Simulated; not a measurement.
**Single-point calculation, with input and output: WN₂**

The run: single-point calculation of WN₂ (3 atoms in the cell). Method and program: DFT PBE+D3(BJ), scalar-relativistic, plane waves, PAW, PAW set soft_1, no spin polarisation.

The structure derives from an entry of the Crystallography Open Database.

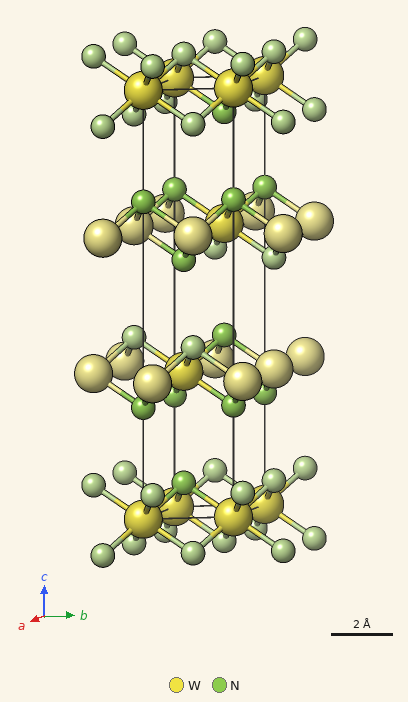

**Figure 1.** The input geometry (ball-and-stick view of the cell 3 times as large as that of the calculation, set on its symmetry axes, seen slightly off an axis; neighbours outside the cell are drawn fainter).

Input file:
```yaml
crystal:
  lattice:
    - [1.5030267986, 0.8677729267, 4.7409240899]
    - [-1.5030267986, 0.8677729267, 4.7409240899]
    - [0.0, -1.7355458535, 4.7409240899]
  atoms:
    - { symbol: W, position: [0.0, 0.0, 0.0] }
    - { symbol: "N", position: [0.260182733, 0.260182733, 0.260182733] }
    - { symbol: "N", position: [0.739817267, 0.739817267, 0.739817267] }
basis:
  ecutwfc: 520.0
kpoints:
  mp_grid: { grid: [15, 15, 15] }
hamiltonian:
  xc: pbe
  pseudopotentials: { kind: paw, paw: { folder: soft_1 } }
  dispersion: d3bj
scf:
  occupations: { method: gaussian, width: 0.03 }
output:
  forces: true
  stress: true
  eigenvalues: true
  write_density: true
  write_potential: true
  elf: true
  volumetric_format: npy
```

Launched with:
```bash
dft run input.yaml --threads 1 --pin off --max-ram 2048MiB --backend cpu --events-out ev --progress --plain --runs-dir out
```

What the program printed:
```
basis.fft_grid_basis auto: the FFT boxes are laid along the combinations [[1, -1, 0], [0, 1, 0], [0, -1, 1]] of the cell's own vectors, 3.006, 5.049 and 3.006 Å long. The dense box has 24×40×24 points. Along the cell's own vectors, as sized, it would have 40×40×40, 2.78 times as many. Of the 12 symmetry operations that the crystal satisfies within crystal.symmetry.tolerance (time reversal apart; of a slab, those that keep its plane) the dense box along the cell's own vectors carries 12, and the one as laid loses 8 of those. basis.fft_grid_basis: typed keeps the cell's own vectors: state it where this run's energies or levels are differenced outside the engine with another run's, or held beside a run that keeps those vectors. Those combinations have planes normal to reciprocal vector 3, as the cell's own vectors have. Each planar average written beside output.write_density, output.write_potential has a row for each plane of the box: 24. The volumetric files lie along those combinations, not along the cell's own vectors: a cube or XSF file states them, and fields.json those of NumPy files.
Engine: dft, aarch64-unknown-linux-gnu
Pseudopotentials: kind: paw
Pseudopotential: W, paw, valence charge 14, recommended cutoff 420 eV (normal), [file]
Pseudopotential: N, paw, valence charge 5, recommended cutoff 420 eV (normal), [file]
Functional definition: PBE
  parameter kappa = 0.804
  parameter beta = 0.06672455060314922
  exchange = pbe_x(kappa = kappa, mu = beta*pi^2/3)
  correlation = pbe_c(beta = beta)
Crystal: 3 atoms, lattice volume = 37.101 Å³
Basis set: ecut = 520 eV, 1013 PW (Γ), FFT grids on a1−a2, a2, −a2+a3, exchange–correlation on 48×80×48 points (8 copies of the dense FFT grid, shifted against one another)
Bands: 16, of which v1, the nominal top of the filled ones, is band 12 counted from 1 (11 counted from 0)
Symmetry: 12 space group operations
Space group: R-3m (ITA 166), of the structure as read, at distance tolerance 3.3e-5 Å
k-points: 344 of 3375
Non-local potential: W, projectors of the file, l = 0: 3, l = 1: 2, l = 2: 2, l = 3: 1
Non-local potential: N, projectors of the file, l = 0: 2, l = 1: 2, l = 2: 1
PAW form: soft (Blöchl's): semilocal exchange-correlation on the pseudo side does not see the compensation charge
PAW one-centre angular grid: W, 590 points (default); XC on 64 Gauss nodes
PAW one-centre angular grid: N, 110 points (default); XC on 64 Gauss nodes
Initial density: superposition of atomic densities (chi_scale 0.1, normalization cell, long waves kept (reshape's long-wave potential 0.02 eV rms))
Initial wavefunctions: pseudopotential atomic-orbital guess
Functional: x = pbe(κ = 0.804, μ = 0.2195149727645171), c = pbe(β = 0.06672455060314922)
SCF iter   1: F=—  HF=-11156.797461 eV  |F-HF|=—  |Δ(HF+E_count)|=         —  Δρ=1.61e-1  dr2=1.15e1  ethr=3.10e-3  ⟨swp⟩=6.0  Hψ=30468  notcnv=0
preconditioner: auto → none  [insulator: Δε(μ)=2.386 eV  Ē_g=10.978 eV  σ=0.030 eV  W_gap=1.00  n_scr=8 (ndim 8)  ℏωp=24.4 eV  f_vac=0.013  D(μ)=0.00/eV (n_scr^D=0)  ε∞_Penn≈5.9]
SCF iter   2: F=—  HF=-11158.323977 eV  |F-HF|=—  |Δ(HF+E_count)|=    1.53e0  Δρ=2.41e-1  dr2=3.13e1  ethr=3.10e-3  ⟨swp⟩=4.3  Hψ=17937  notcnv=0  recentre
preconditioner: auto → LDOS  [metal: Δε(μ)=0.004 eV  Ē_g=9.103 eV  σ=0.030 eV  W_gap=0.08  n_scr=8 (ndim 8)  ℏωp=24.4 eV  f_vac=0.037  D(μ)=2.43/eV (n_scr^D=28)  β→1.0]
SCF iter   3: F=—  HF=-11154.579082 eV  |F-HF|=—  |Δ(HF+E_count)|=    3.74e0  Δρ=6.03e-2  dr2=1.66e0  ethr=3.10e-3  ⟨swp⟩=3.2  Hψ=15234  notcnv=0  defer=27
SCF iter   4: F=—  HF=-11154.263525 eV  |F-HF|=—  |Δ(HF+E_count)|=   3.16e-1  Δρ=4.96e-3  dr2=1.06e-2  ethr=3.10e-3  ⟨swp⟩=2.8  Hψ=11439  notcnv=0  defer=18
SCF iter   5: F=—  HF=-11154.262889 eV  |F-HF|=—  |Δ(HF+E_count)|=   6.36e-4  Δρ=1.95e-3  dr2=2.29e-3  ethr=4.43e-5  ⟨swp⟩=2.8  Hψ=10117  notcnv=0
SCF iter   6: F=—  HF=-11154.262579 eV  |F-HF|=—  |Δ(HF+E_count)|=   3.10e-4  Δρ=4.42e-4  dr2=9.55e-5  ethr=9.55e-6  ⟨swp⟩=2.1  Hψ=6482  notcnv=0
SCF iter   7: F=—  HF=-11154.262569 eV  |F-HF|=—  |Δ(HF+E_count)|=   9.58e-6  Δρ=6.25e-5  dr2=1.71e-6  ethr=3.98e-7  ⟨swp⟩=2.5  Hψ=9213  notcnv=0
SCF iter   8: F=—  HF=-11154.262569 eV  |F-HF|=—  |Δ(HF+E_count)|=   2.98e-7  Δρ=1.60e-5  dr2=1.50e-7  ethr=7.12e-9  ⟨swp⟩=2.7  Hψ=9483  notcnv=0
SCF iter   9: F=-11154.262569 eV  HF=-11154.262569 eV  |F-HF|=8.15e-9  |Δ(HF+E_count)|=   2.54e-8  Δρ=4.06e-6  dr2=9.16e-9  ethr=4.17e-10  ⟨swp⟩=9.5  Hψ=36590  notcnv=0
SCF 1 converged in 9 iterations: F = -11154.262569 eV  dr2 = 9.16e-9
  greatest PAW one-centre occupation: 1.000 electrons in one spin orbital (limit 2), on the W atom at site 0 (counted from 0), in its partial waves of l = 0
SCF converged after 9 iterations
Free energy (F): -11154.262569 eV
Harris-Foulkes:  -11154.262569 eV  (|F-HF|=8.15e-9)
Internal energy: -11154.262566 eV  (E = F + TS)
E sigma→0 (E₀):  -11154.262567 eV
Entropy (-TS):   -0.000003 eV (-0.001 meV/atom)
Fermi energy:    11.388583 eV
--- Per-component energies (eV) ---
  E_band       = -216.519634
  E_kinetic    = 671.702029
  E_local      = -1659.747444  (includes V_loc(G=0)·N_el)
  E_nonlocal   = 45.350127
  E_hartree    = 653.089143
  E_xc         = -384.143425
  E_vxc        = -378.609813  (∫ρ·V_xc dr)
  E_paw        = -8832.701894  (= ΣΔE_a)
  E_vpaw       = -201.395293  (= ΣTr[D̂ρ^β])
  E_aug_tail   = -0.000003  (compensation charges beyond the density's cutoff)
  E_ewald      = -1647.045233
  E_disp       = -0.765868  (pairwise vdW)
  E_smearing   = -0.000003  (= −TS)
  E_closure    = 0.000000  (closes the sum)
  Σ components = -11154.262569   (vs F -11154.262569, Δ=0.00e0)
--- Forces (eV/Å), atoms counted from 1 ---
  atom   1  W      0.00000000     0.00000000    -0.00000000
  atom   2  N      0.00000000    -0.00000000     0.00014986
  atom   3  N      0.00000000     0.00000000    -0.00014986
  max |Σ_I F_I| component: 0.00e0 eV/Å
--- Stress (GPa, compression-positive) ---
        0.019155       0.000000       0.000000
        0.000000       0.019155       0.000000
        0.000000       0.000000       0.001428
  P = ⅓ Tr σ = 0.0132 GPa (0.132 kbar)
--- Band table (eV; the first three rows and the last of 344) ---
  k-point 0: bands = ["-63.9406", "-28.1070", "-27.9081", "-27.9081", "-5.2028", "-1.4215", "4.8902", "5.3221", "5.3221", "10.9905", "11.0331", "11.0331", "11.4452", "11.4452", "14.6655", "18.8665"]
  k-point 1: bands = ["-63.9389", "-28.1020", "-27.9381", "-27.9146", "-5.0951", "-1.5207", "4.9837", "5.3723", "5.4037", "10.2719", "10.4787", "11.0418", "11.9840", "12.0366", "14.6832", "18.8411"]
  k-point 2: bands = ["-63.9340", "-28.0880", "-28.0219", "-27.9329", "-4.7886", "-1.7807", "5.1869", "5.5770", "5.6306", "9.2256", "9.8618", "11.1347", "12.4440", "12.7551", "14.7294", "18.2777"]
  k-point 343: bands = ["-63.9389", "-28.1033", "-27.9381", "-27.9146", "-4.9217", "-1.9118", "5.3008", "5.4307", "6.2120", "9.3691", "10.2585", "10.4272", "11.8660", "12.0137", "14.7839", "18.8973"]
```

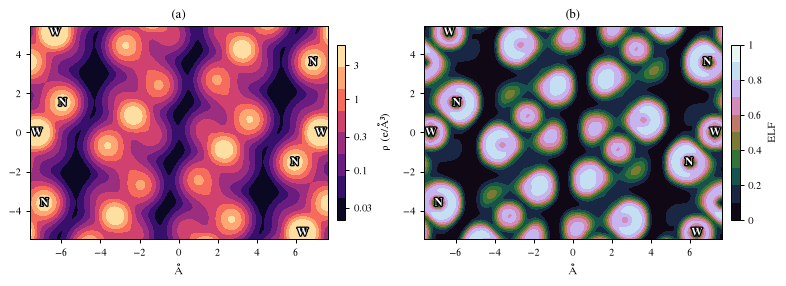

**Figure 2.** (a) valence pseudo-density; (b) electron localisation function on the (111) plane of the conventional cell. W–N (2.02 Å): ρ at the midpoint is about 0.92 e/Å³; the ELF peaks at about 0.80 in the valence shell of N, 0.6 Å from its nucleus, and drops to about 0.30 between the two atoms. Away from the nuclei the density in this plane falls to 0.01 e/Å³ at its lowest. The strong features right at W lie inside the PAW spheres (semicore, d or f shells) and say nothing about bonding. Core electrons are frozen (PAW), so the fields are smoothed inside the atomic spheres.

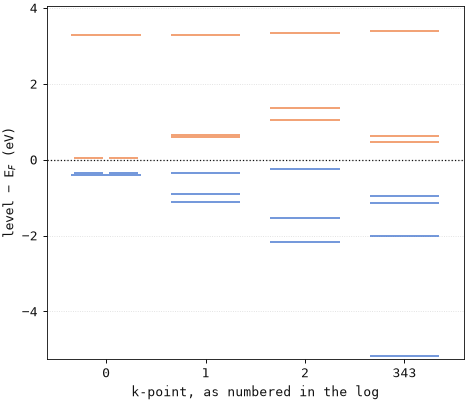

**Figure 3.** Kohn–Sham levels near the Fermi level (dotted) at the few k-points that the log prints; levels within 0.02 eV of each other stand side by side. Among these points the highest filled and lowest empty levels are 0.31 eV apart; the gap on the full mesh, 0.12 eV, has an edge at a point that isn't printed.

Results in brief:

- outcome: converged
- space group (tolerance 0.01 Å): R-3m (166)
- electrons treated: 24
- free energy: −11154.2626 eV
- Fermi energy: 11.389 eV
- gap on the k-point mesh: 0.12 eV
- pressure: 0.01 GPa
- largest force (length of the vector): under 0.001 eV/Å
- hardware: 1 thread of Arm Neoverse N1, 98 GiB of memory available, shared host
- wall time: 45 s
- peak memory: 0.47 GiB

Notes:

Spin–orbit coupling is left out, which matters for W.
